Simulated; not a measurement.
## Geometry relaxation, with input and output: MoSe₂ (part 1 of 2)

- system: MoSe₂ (slab, 6 atoms in the cell)
- method: DFT PBE, scalar-relativistic, plane waves, PAW, no spin polarisation

The structure derives from a Materials Project entry. Figures and captions count atoms from 1; the log counts them from 0 in places.

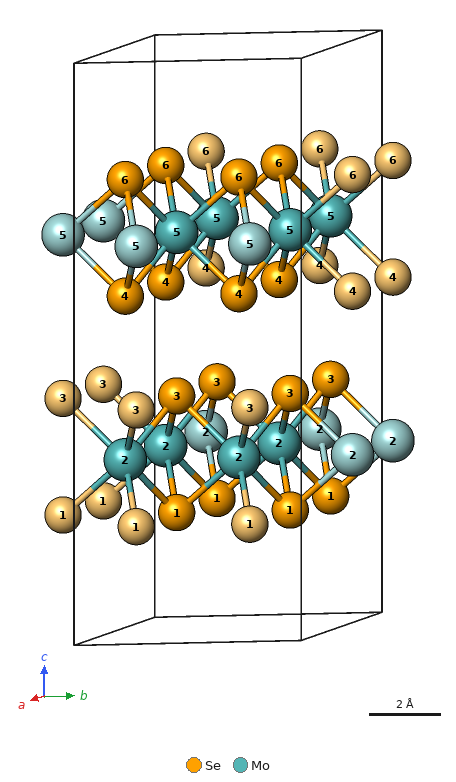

Fig. 1: The structure as given in the input (ball-and-stick view of the 2 × 2 repeat of the cell, with the vacuum cut short, seen slightly off an axis; neighbours outside the cell are drawn fainter; atoms are numbered from 1 in the order of the input). Near neighbours in the crystal (not all of them lie inside the picture): Se has 3 Mo at 2.53 Å; Mo has 6 Se at 2.53 Å.

### Input file
```yaml
crystal:
  lattice:
    - [3.2798655761, 0.0, 0.0]
    - [-1.6399327881, 2.8404469099, 0.0]
    - [0.0, 0.0, 45.4231686625]
  atoms:
    - { symbol: Se, position: [0.3333333333, 0.6666666667, 0.3929590639] }
    - { symbol: Mo, position: [0.6666666667, 0.3333333333, 0.42982948] }
    - { symbol: Se, position: [0.3333333333, 0.6666666667, 0.4666921833] }
    - { symbol: Se, position: [0.6666666667, 0.3333333333, 0.5333078167] }
    - { symbol: Mo, position: [0.3333333333, 0.6666666667, 0.57017052] }
    - { symbol: Se, position: [0.6666666667, 0.3333333333, 0.6070409361] }
  periodic: [true, true, false]
basis:
  ecutwfc: 420
kpoints:
  mp_grid: { grid: [9, 9, 1] }
hamiltonian:
  xc: pbe
scf:
  occupations: { method: gaussian, width: 0.02 }
output:
  forces: true
  stress: true
  eigenvalues: true
  write_density: true
  write_potential: true
  elf: true
  volumetric_format: npy
relax:
  adjacent_minimum: "off"
  f_tol: 0.005
  max_steps: 50
  cell: { stress_2d_tol: 0.02 }
```

Hardware: 4 threads of Arm Neoverse V2, 24 GiB of memory available, shared host.

Run as:
```bash
dft run input.yaml --threads 4 --pin off --max-ram 10240MiB --backend cpu --events-out ev --progress --plain --runs-dir out
```

### What the program printed
```
Engine: dft, aarch64-unknown-linux-gnu
Pseudopotentials: kind: paw
Pseudopotential: Se, paw, valence charge 16, recommended cutoff 420 eV (normal), Se.paw
Pseudopotential: Mo, paw, valence charge 14, recommended cutoff 420 eV (normal), Mo.paw
Functional definition: PBE
  parameter kappa = 0.804
  parameter beta = 0.06672455060314922
  exchange = pbe_x(kappa = kappa, mu = beta*pi^2/3)
  correlation = pbe_c(beta = beta)
Crystal: 6 atoms, lattice volume = 423.175 Å³
Basis set: ecut = 420 eV, 8431 PW (Γ), exchange–correlation on 48×48×640 points (8 copies of the dense FFT grid, shifted against one another)
Bands: 56, of which v1, the nominal top of the filled ones, is band 46 counted from 1 (45 counted from 0)
Symmetry: 12 space group operations
Space group: P-3m1 (ITA 164), of the structure as read, at distance tolerance 7.5e-5 Å
k-points: 12 of 81
Non-local potential: Se, projectors of the file, l = 0: 2, l = 1: 2, l = 2: 3, l = 3: 1
Non-local potential: Mo, projectors of the file, l = 0: 3, l = 1: 2, l = 2: 2, l = 3: 1
PAW form: soft (Blöchl's): semilocal exchange-correlation on the pseudo side does not see the compensation charge
PAW one-centre angular grid: Se, 590 points (default); XC on 64 Gauss nodes
PAW one-centre angular grid: Mo, 590 points (default); XC on 64 Gauss nodes
Initial density: superposition of atomic densities (neutral atoms: chi_scale 0, normalization atom), corrected by the library's trained network
Initial wavefunctions: pseudopotential atomic-orbital guess
Functional: x = pbe(κ = 0.804, μ = 0.2195149727645171), c = pbe(β = 0.06672455060314922)
SCF iter   1: F=—  HF=-31792.375057 eV  |F-HF|=—  |Δ(HF+E_count)|=         —  Δρ=3.02e-3  dr2=1.77e-1  ethr=1.77e-3  ⟨swp⟩=14.2  Hψ=3761  notcnv=0  defer=1
preconditioner: auto → Resta (q_TF=auto, 2.116 Å⁻¹)  ε∞=2.6  [insulator: Δε(μ)=1.150 eV  Ē_g=8.435 eV  σ=0.020 eV  W_gap=1.00  n_scr=30 (ndim 8)  ℏωp=10.8 eV  f_vac=0.708  D(μ)=0.00/eV (n_scr^D=0)  ε∞_Penn≈2.6  vacuum switching on, ρ_ref=5.2e-3 e/Å³]
SCF iter   2: F=—  HF=-31792.396609 eV  |F-HF|=—  |Δ(HF+E_count)|=   2.16e-2  Δρ=3.12e-3  dr2=3.99e-1  ethr=1.93e-4  ⟨swp⟩=4.5  Hψ=1633  notcnv=0  defer=24  recentre
SCF iter   3: F=—  HF=-31792.363128 eV  |F-HF|=—  |Δ(HF+E_count)|=   3.35e-2  Δρ=1.70e-3  dr2=1.11e-2  ethr=1.93e-4  ⟨swp⟩=3.4  Hψ=1050  notcnv=0  defer=24
SCF iter   4: F=—  HF=-31792.369286 eV  |F-HF|=—  |Δ(HF+E_count)|=   6.16e-3  Δρ=8.18e-4  dr2=7.93e-3  ethr=1.20e-5  ⟨swp⟩=3.1  Hψ=1249  notcnv=0  defer=24
SCF iter   5: F=—  HF=-31792.368333 eV  |F-HF|=—  |Δ(HF+E_count)|=   9.53e-4  Δρ=2.55e-4  dr2=7.01e-4  ethr=8.62e-6  ⟨swp⟩=2.2  Hψ=789  notcnv=0  defer=24
SCF iter   6: F=—  HF=-31792.368272 eV  |F-HF|=—  |Δ(HF+E_count)|=   6.09e-5  Δρ=3.31e-5  dr2=8.76e-6  ethr=7.62e-7  ⟨swp⟩=3.6  Hψ=1357  notcnv=0  defer=24
SCF iter   7: F=—  HF=-31792.368179 eV  |F-HF|=—  |Δ(HF+E_count)|=   9.33e-5  Δρ=2.18e-5  dr2=2.57e-6  ethr=9.52e-9  ⟨swp⟩=3.8  Hψ=1528  notcnv=0  defer=24
iter 8 did not close the SCF: its close was put off until two iterations running show no level that it waits for move by more than its bar (scf_convergence_deferred on its scf_iter line)
SCF iter   8: F=-31792.368179 eV  HF=-31792.368179 eV  |F-HF|=2.63e-8  |Δ(HF+E_count)|=   9.90e-8  Δρ=3.10e-6  dr2=8.23e-8  ethr=1.09e-10  ⟨swp⟩=27.4  Hψ=7308  notcnv=0
iter 9 did not close the SCF: its close was put off until two iterations running show no level that it waits for move by more than its bar (scf_convergence_deferred on its scf_iter line)
SCF iter   9: F=-31792.368179 eV  HF=-31792.368179 eV  |F-HF|=2.83e-8  |Δ(HF+E_count)|=   4.93e-8  Δρ=9.52e-7  dr2=3.29e-9  ethr=8.94e-11  ⟨swp⟩=12.3  Hψ=5200  notcnv=0
SCF iter  10: F=-31792.368179 eV  HF=-31792.368179 eV  |F-HF|=4.22e-10  |Δ(HF+E_count)|=   2.79e-8  Δρ=3.85e-7  dr2=1.16e-9  ethr=3.57e-12  ⟨swp⟩=10.1  Hψ=4897  notcnv=0
SCF 1 converged in 10 iterations: F = -31792.368179 eV  dr2 = 1.16e-9
  greatest PAW one-centre occupation: 1.000 electrons in one spin orbital (limit 2), on the Se atom at site 3 (counted from 0), in its partial waves of l = 2
relax step   1: F+E_penalty+E_count = -31792.36817897 eV  Δ(F+E_penalty+E_count) = +0.000e0 eV  max|allowed force component| = 1.335e-1 eV/Å  Δτ_max = 0.0000 Å  P = +4.301 N/m  Ω = 423.175 Å³  fix = [c, alpha, beta]  reactions: c +0.000 N/m  (10 SCF iters, dr2 threshold 1.00e-7 eV, accepted)
Crystal: 6 atoms, lattice volume = 441.978 Å³
Basis set: ecut = 420 eV, 8719 PW (Γ), exchange–correlation on 48×48×640 points (8 copies of the dense FFT grid, shifted against one another)
Initial density: handed on by an earlier stage of this run
Initial wavefunctions: those handed on with the density
iter 1 solved again at ethr=3.99e-4 eV; its pass at ethr=3.10e-3 eV (dr2=3.67e-1 eV) is discarded
SCF iter   1: F=—  HF=-31792.483411 eV  |F-HF|=—  |Δ(HF+E_count)|=         —  Δρ=9.69e-3  dr2=3.69e-1  ethr=3.99e-4  ⟨swp⟩=2.8  Hψ=4261  notcnv=0
preconditioner: auto → Resta (q_TF=auto, 2.100 Å⁻¹)  ε∞=2.6  [insulator: Δε(μ)=1.105 eV  Ē_g=8.279 eV  σ=0.020 eV  W_gap=1.00  n_scr=30 (ndim 8)  ℏωp=10.6 eV  f_vac=0.703  D(μ)=0.00/eV (n_scr^D=0)  ε∞_Penn≈2.6  vacuum switching on, ρ_ref=5.0e-3 e/Å³]
SCF iter   2: F=—  HF=-31792.447981 eV  |F-HF|=—  |Δ(HF+E_count)|=   3.54e-2  Δρ=5.03e-3  dr2=2.47e-1  ethr=3.99e-4  ⟨swp⟩=3.6  Hψ=1202  notcnv=0  defer=2
SCF iter   3: F=—  HF=-31792.447310 eV  |F-HF|=—  |Δ(HF+E_count)|=   6.72e-4  Δρ=4.07e-3  dr2=2.52e-1  ethr=2.68e-4  ⟨swp⟩=4.2  Hψ=1291  notcnv=0  defer=4
SCF iter   4: F=—  HF=-31792.426777 eV  |F-HF|=—  |Δ(HF+E_count)|=   2.05e-2  Δρ=8.76e-4  dr2=3.70e-3  ethr=2.68e-4  ⟨swp⟩=3.0  Hψ=1054  notcnv=0  defer=18
SCF iter   5: F=—  HF=-31792.426405 eV  |F-HF|=—  |Δ(HF+E_count)|=   3.72e-4  Δρ=5.88e-4  dr2=3.85e-3  ethr=4.02e-6  ⟨swp⟩=3.8  Hψ=1432  notcnv=0  defer=21
SCF iter   6: F=—  HF=-31792.426142 eV  |F-HF|=—  |Δ(HF+E_count)|=   2.63e-4  Δρ=1.17e-4  dr2=4.74e-5  ethr=4.02e-6  ⟨swp⟩=2.5  Hψ=844  notcnv=0  defer=21
SCF iter   7: F=—  HF=-31792.426045 eV  |F-HF|=—  |Δ(HF+E_count)|=   9.71e-5  Δρ=2.66e-5  dr2=3.92e-6  ethr=5.15e-8  ⟨swp⟩=3.8  Hψ=1390  notcnv=0  defer=21
iter 8 did not close the SCF: its close was put off until two iterations running show no level that it waits for move by more than its bar (scf_convergence_deferred on its scf_iter line)
SCF iter   8: F=-31792.426048 eV  HF=-31792.426047 eV  |F-HF|=5.43e-7  |Δ(HF+E_count)|=   2.56e-6  Δρ=8.70e-6  dr2=5.46e-7  ethr=6.52e-10  ⟨swp⟩=26.9  Hψ=8087  notcnv=0
iter 9 did not close the SCF: its close was put off until two iterations running show no level that it waits for move by more than its bar (scf_convergence_deferred on its scf_iter line)
SCF iter   9: F=-31792.426048 eV  HF=-31792.426048 eV  |F-HF|=6.53e-8  |Δ(HF+E_count)|=   7.94e-7  Δρ=2.37e-6  dr2=3.03e-8  ethr=5.94e-10  ⟨swp⟩=14.1  Hψ=5809  notcnv=0
SCF iter  10: F=-31792.426048 eV  HF=-31792.426048 eV  |F-HF|=6.39e-9  |Δ(HF+E_count)|=   7.75e-8  Δρ=7.10e-7  dr2=1.98e-9  ethr=3.29e-11  ⟨swp⟩=11.4  Hψ=5208  notcnv=0
SCF 2 converged in 10 iterations: F = -31792.426048 eV  dr2 = 1.98e-9
[... from here on the iterations of each SCF are left out, up to the last one ...]
relax step   2: F+E_penalty+E_count = -31792.42604818 eV  Δ(F+E_penalty+E_count) = -5.787e-2 eV  max|allowed force component| = 1.841e-1 eV/Å  Δτ_max = 0.1918 Å  P = -1.643 N/m  Ω = 441.978 Å³  energy of the carried Pulay correction = -7.053e-4 eV  fix = [c, alpha, beta]  reactions: c -0.000 N/m  (10 SCF iters, dr2 threshold 6.00e-7 eV, accepted)
Crystal: 6 atoms, lattice volume = 431.151 Å³
Basis set: ecut = 420 eV, 8563 PW (Γ), exchange–correlation on 48×48×640 points (8 copies of the dense FFT grid, shifted against one another)
preconditioner: auto → Resta (q_TF=auto, 2.109 Å⁻¹)  ε∞=2.7  [insulator: Δε(μ)=1.482 eV  Ē_g=8.333 eV  σ=0.020 eV  W_gap=1.00  n_scr=30 (ndim 8)  ℏωp=10.7 eV  f_vac=0.694  D(μ)=0.00/eV (n_scr^D=0)  ε∞_Penn≈2.7  vacuum switching on, ρ_ref=5.0e-3 e/Å³]
SCF 3 converged in 11 iterations: F = -31792.452621 eV  dr2 = 4.44e-9
relax step   3: F+E_penalty+E_count = -31792.45262145 eV  Δ(F+E_penalty+E_count) = -2.657e-2 eV  max|allowed force component| = 8.972e-2 eV/Å  Δτ_max = 0.1942 Å  P = +0.548 N/m  Ω = 431.151 Å³  energy of the carried Pulay correction = -3.029e-4 eV  fix = [c, alpha, beta]  reactions: c +0.000 N/m  (11 SCF iters, dr2 threshold 6.00e-7 eV, accepted)
Crystal: 6 atoms, lattice volume = 432.879 Å³
Basis set: ecut = 420 eV, 8599 PW (Γ), exchange–correlation on 48×48×640 points (8 copies of the dense FFT grid, shifted against one another)
preconditioner: auto → Resta (q_TF=auto, 2.108 Å⁻¹)  ε∞=2.7  [insulator: Δε(μ)=1.436 eV  Ē_g=8.304 eV  σ=0.020 eV  W_gap=1.00  n_scr=30 (ndim 8)  ℏωp=10.7 eV  f_vac=0.695  D(μ)=0.00/eV (n_scr^D=0)  ε∞_Penn≈2.7  vacuum switching on, ρ_ref=5.0e-3 e/Å³]
the search or the solves at the SCF's close seem to have found levels that the self-consistency loop had missed (the run counts 1). By its estimate they hold under 1e-12 electrons; where the run keeps them, the occupations were computed again with them
SCF 4 converged in 8 iterations: F = -31792.455832 eV  dr2 = 1.66e-7
relax step   4: F+E_penalty+E_count = -31792.45583161 eV  Δ(F+E_penalty+E_count) = -3.210e-3 eV  max|allowed force component| = 1.025e-2 eV/Å  Δτ_max = 0.0345 Å  P = +0.324 N/m  Ω = 432.879 Å³  energy of the carried Pulay correction = -3.679e-4 eV  fix = [c, alpha, beta]  reactions: c +0.000 N/m  (8 SCF iters, dr2 threshold 5.03e-7 eV, accepted)
Crystal: 6 atoms, lattice volume = 433.767 Å³
Basis set: ecut = 420 eV, 8611 PW (Γ), exchange–correlation on 48×48×640 points (8 copies of the dense FFT grid, shifted against one another)
preconditioner: auto → Resta (q_TF=auto, 2.107 Å⁻¹)  ε∞=2.7  [insulator: Δε(μ)=1.431 eV  Ē_g=8.295 eV  σ=0.020 eV  W_gap=1.00  n_scr=30 (ndim 8)  ℏωp=10.7 eV  f_vac=0.694  D(μ)=0.00/eV (n_scr^D=0)  ε∞_Penn≈2.7  vacuum switching on, ρ_ref=5.0e-3 e/Å³]
SCF 5 converged in 9 iterations: F = -31792.456839 eV  dr2 = 3.01e-9
relax step   5: F+E_penalty+E_count = -31792.45683897 eV  Δ(F+E_penalty+E_count) = -1.007e-3 eV  max|allowed force component| = 1.605e-2 eV/Å  Δτ_max = 0.0291 Å  P = -0.023 N/m  Ω = 433.767 Å³  energy of the carried Pulay correction = -4.011e-4 eV  fix = [c, alpha, beta]  reactions: c -0.000 N/m  (9 SCF iters, dr2 threshold 6.76e-8 eV, accepted)
Crystal: 6 atoms, lattice volume = 434.223 Å³
Basis set: ecut = 420 eV, 8635 PW (Γ), exchange–correlation on 48×48×640 points (8 copies of the dense FFT grid, shifted against one another)
preconditioner: auto → Resta (q_TF=auto, 2.107 Å⁻¹)  ε∞=2.7  [insulator: Δε(μ)=1.430 eV  Ē_g=8.293 eV  σ=0.020 eV  W_gap=1.00  n_scr=30 (ndim 8)  ℏωp=10.7 eV  f_vac=0.692  D(μ)=0.00/eV (n_scr^D=0)  ε∞_Penn≈2.7  vacuum switching on, ρ_ref=5.0e-3 e/Å³]
SCF 6 converged in 12 iterations: F = -31792.458203 eV  dr2 = 8.96e-12
relax step   6: F+E_penalty+E_count = -31792.45820309 eV  Δ(F+E_penalty+E_count) = -1.364e-3 eV  max|allowed force component| = 2.638e-3 eV/Å  Δτ_max = 0.0779 Å  P = -0.148 N/m  Ω = 434.223 Å³  energy of the carried Pulay correction = -4.181e-4 eV  fix = [c, alpha, beta]  reactions: c -0.000 N/m  (12 SCF iters, dr2 threshold 1.61e-8 eV, accepted)
Crystal: 6 atoms, lattice volume = 433.945 Å³
preconditioner: auto → Resta (q_TF=auto, 2.107 Å⁻¹)  ε∞=2.7  [insulator: Δε(μ)=1.435 eV  Ē_g=8.294 eV  σ=0.020 eV  W_gap=1.00  n_scr=30 (ndim 8)  ℏωp=10.7 eV  f_vac=0.693  D(μ)=0.00/eV (n_scr^D=0)  ε∞_Penn≈2.7  vacuum switching on, ρ_ref=5.0e-3 e/Å³]
SCF 7 converged in 9 iterations: F = -31792.458794 eV  dr2 = 1.29e-8
relax step   7: F+E_penalty+E_count = -31792.45879357 eV  Δ(F+E_penalty+E_count) = -5.905e-4 eV  max|allowed force component| = 2.342e-3 eV/Å  Δτ_max = 0.0651 Å  P = -0.071 N/m  Ω = 433.945 Å³  energy of the carried Pulay correction = -4.078e-4 eV  fix = [c, alpha, beta]  reactions: c -0.000 N/m  (9 SCF iters, dr2 threshold 1.40e-8 eV, accepted)
Crystal: 6 atoms, lattice volume = 433.681 Å³
preconditioner: auto → Resta (q_TF=auto, 2.107 Å⁻¹)  ε∞=2.7  [insulator: Δε(μ)=1.439 eV  Ē_g=8.294 eV  σ=0.020 eV  W_gap=1.00  n_scr=30 (ndim 8)  ℏωp=10.7 eV  f_vac=0.694  D(μ)=0.00/eV (n_scr^D=0)  ε∞_Penn≈2.7  vacuum switching on, ρ_ref=5.0e-3 e/Å³]
SCF 8 converged in 9 iterations: F = -31792.458968 eV  dr2 = 3.18e-9
relax step   8: F+E_penalty+E_count = -31792.45896840 eV  Δ(F+E_penalty+E_count) = -1.748e-4 eV  max|allowed force component| = 3.367e-4 eV/Å  Δτ_max = 0.0473 Å  P = -0.003 N/m  Ω = 433.681 Å³  energy of the carried Pulay correction = -3.979e-4 eV  fix = [c, alpha, beta]  reactions: c -0.000 N/m  (9 SCF iters, dr2 threshold 3.26e-9 eV, accepted)
Crystal: 6 atoms, lattice volume = 433.634 Å³
preconditioner: auto → Resta (q_TF=auto, 2.107 Å⁻¹)  ε∞=2.7  [insulator: Δε(μ)=1.439 eV  Ē_g=8.293 eV  σ=0.020 eV  W_gap=1.00  n_scr=30 (ndim 8)  ℏωp=10.7 eV  f_vac=0.694  D(μ)=0.00/eV (n_scr^D=0)  ε∞_Penn≈2.7  vacuum switching on, ρ_ref=5.0e-3 e/Å³]
SCF 9 converged in 12 iterations: F = -31792.458989 eV  dr2 = 1.97e-12
relax step   9: F+E_penalty+E_count = -31792.45898857 eV  Δ(F+E_penalty+E_count) = -2.017e-5 eV  max|allowed force component| = 2.098e-4 eV/Å  Δτ_max = 0.0199 Å  P = +0.008 N/m  Ω = 433.634 Å³  energy of the carried Pulay correction = -3.961e-4 eV  fix = [c, alpha, beta]  reactions: c +0.000 N/m  (12 SCF iters, accepted)
Crystal: 6 atoms, lattice volume = 433.655 Å³
preconditioner: auto → Resta (q_TF=auto, 2.107 Å⁻¹)  ε∞=2.7  [insulator: Δε(μ)=1.439 eV  Ē_g=8.293 eV  σ=0.020 eV  W_gap=1.00  n_scr=30 (ndim 8)  ℏωp=10.7 eV  f_vac=0.695  D(μ)=0.00/eV (n_scr^D=0)  ε∞_Penn≈2.7  vacuum switching on, ρ_ref=5.0e-3 e/Å³]
SCF 10 converged in 11 iterations: F = -31792.458989 eV  dr2 = 2.04e-12
relax step  10: F+E_penalty+E_count = -31792.45898894 eV  Δ(F+E_penalty+E_count) = -3.688e-7 eV  max|allowed force component| = 5.660e-4 eV/Å  Δτ_max = 0.0057 Å  P = +0.003 N/m  Ω = 433.655 Å³  energy of the carried Pulay correction = -3.969e-4 eV  fix = [c, alpha, beta]  reactions: c +0.000 N/m  (11 SCF iters, accepted)
Initial wavefunctions: pseudopotential atomic-orbital guess (no wavefunctions were taken with the density)
iter 1 solved again at ethr=1.98e-7 eV; its pass at ethr=3.10e-3 eV (dr2=1.82e-4 eV) is discarded
SCF iter   1: F=—  HF=-31792.443181 eV  |F-HF|=—  |Δ(HF+E_count)|=         —  Δρ=3.41e-4  dr2=1.46e-5  ethr=1.98e-7  ⟨swp⟩=6.4  Hψ=6648  notcnv=0
preconditioner: auto → Resta (q_TF=auto, 2.107 Å⁻¹)  ε∞=2.7  [insulator: Δε(μ)=1.439 eV  Ē_g=8.280 eV  σ=0.020 eV  W_gap=1.00  n_scr=30 (ndim 8)  ℏωp=10.7 eV  f_vac=0.695  D(μ)=0.00/eV (n_scr^D=0)  ε∞_Penn≈2.7  vacuum switching on, ρ_ref=5.0e-3 e/Å³]
SCF iter   2: F=—  HF=-31792.454032 eV  |F-HF|=—  |Δ(HF+E_count)|=   1.09e-2  Δρ=1.72e-4  dr2=9.22e-6  ethr=1.59e-8  ⟨swp⟩=3.8  Hψ=1413  notcnv=0
SCF iter   3: F=—  HF=-31792.457956 eV  |F-HF|=—  |Δ(HF+E_count)|=   3.92e-3  Δρ=7.88e-5  dr2=1.20e-5  ethr=1.00e-8  ⟨swp⟩=3.2  Hψ=1158  notcnv=0
SCF iter   4: F=—  HF=-31792.459296 eV  |F-HF|=—  |Δ(HF+E_count)|=   1.34e-3  Δρ=1.77e-5  dr2=4.04e-7  ethr=1.00e-8  ⟨swp⟩=2.8  Hψ=1039  notcnv=0
SCF iter   5: F=—  HF=-31792.459342 eV  |F-HF|=—  |Δ(HF+E_count)|=   4.67e-5  Δρ=7.23e-6  dr2=6.29e-7  ethr=4.39e-10  ⟨swp⟩=3.2  Hψ=1229  notcnv=0
SCF iter   6: F=—  HF=-31792.459358 eV  |F-HF|=—  |Δ(HF+E_count)|=   1.62e-5  Δρ=1.29e-6  dr2=1.16e-8  ethr=4.39e-10  ⟨swp⟩=2.7  Hψ=842  notcnv=0
SCF iter   7: F=—  HF=-31792.459360 eV  |F-HF|=—  |Δ(HF+E_count)|=   1.99e-6  Δρ=3.81e-7  dr2=1.11e-9  ethr=1.26e-11  ⟨swp⟩=3.2  Hψ=1461  notcnv=0
SCF iter   8: F=—  HF=-31792.459360 eV  |F-HF|=—  |Δ(HF+E_count)|=   3.49e-8  Δρ=1.36e-7  dr2=2.37e-10  ethr=1.20e-12  ⟨swp⟩=3.2  Hψ=1485  notcnv=0
SCF iter   9: F=—  HF=-31792.459360 eV  |F-HF|=—  |Δ(HF+E_count)|=  4.44e-10  Δρ=5.96e-8  dr2=3.28e-11  ethr=1.00e-12  ⟨swp⟩=2.0  Hψ=1206  notcnv=0
SCF iter  10: F=—  HF=-31792.459360 eV  |F-HF|=—  |Δ(HF+E_count)|=  6.73e-10  Δρ=1.99e-8  dr2=2.59e-12  ethr=1.00e-12  ⟨swp⟩=1.5  Hψ=704  notcnv=0
SCF iter  11: F=-31792.459360 eV  HF=-31792.459360 eV  |F-HF|=4.07e-10  |Δ(HF+E_count)|=  1.09e-11  Δρ=5.23e-9  dr2=2.02e-13  ethr=1.00e-12  ⟨swp⟩=11.6  Hψ=3939  notcnv=0
SCF 11 converged in 11 iterations: F = -31792.459360 eV  dr2 = 2.02e-13
relax step  11: F+E_penalty+E_count = -31792.45936044 eV  Δ(F+E_penalty+E_count) = -3.715e-4 eV  max|allowed force component| = 5.117e-4 eV/Å  Δτ_max = 0.0000 Å  P = +0.001 N/m  Ω = 433.655 Å³  fix = [c, alpha, beta]  reactions: c +0.000 N/m  stress off target by 5.96e-4 N/m on what of the cell is left free  SCF on the basis re-selected at this cell (its energy is not comparable with the rows above)  (11 SCF iters)
```

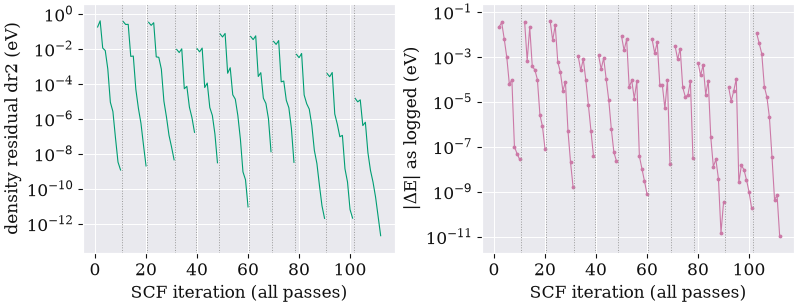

Fig. 2: Convergence of the self-consistent field: density residual dr2 and size of the energy change against the SCF iteration. The dotted lines part the SCF passes of the relaxation: geometry steps, rejected trials and re-solves on a re-selected basis. The 11 passes take 8 to 12 iterations each, 112 in all.

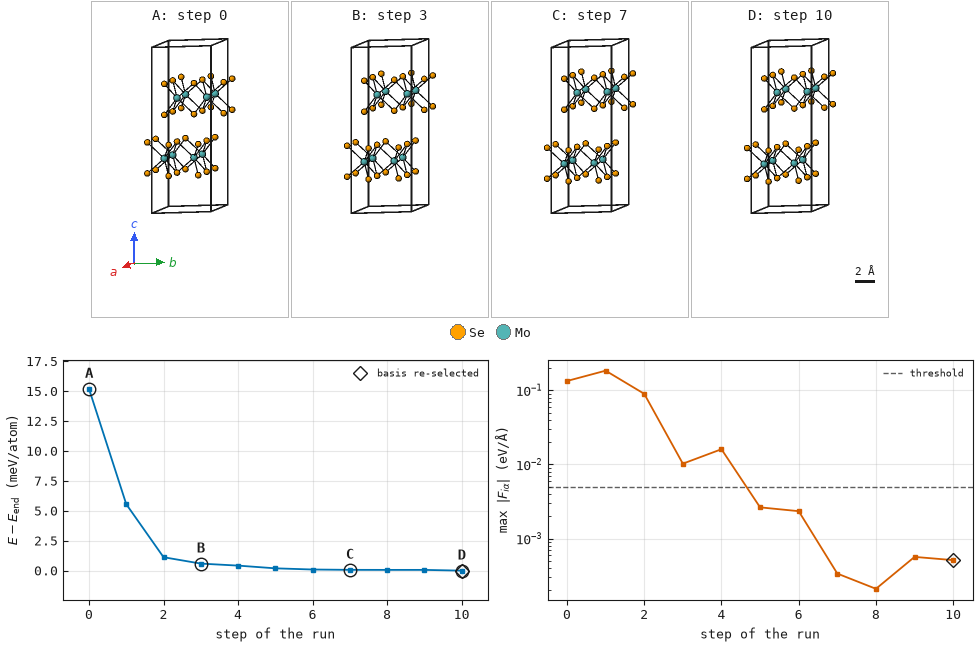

Fig. 3: Frames of the relaxation (ball-and-stick view of the 2 × 2 repeat of the cell, with the vacuum cut short, with bonded neighbours outside it, seen slightly off an axis) above the curves, on which the letters mark them (the first geometry is step 0 here and step 1 in the log).

Time and hardware: the PBE cell relaxation behind this (6 atoms in its input) took 59 s (wall time) on 4 threads of Arm Neoverse V2. The machine was shared, so the time is rough. The program was a development build.
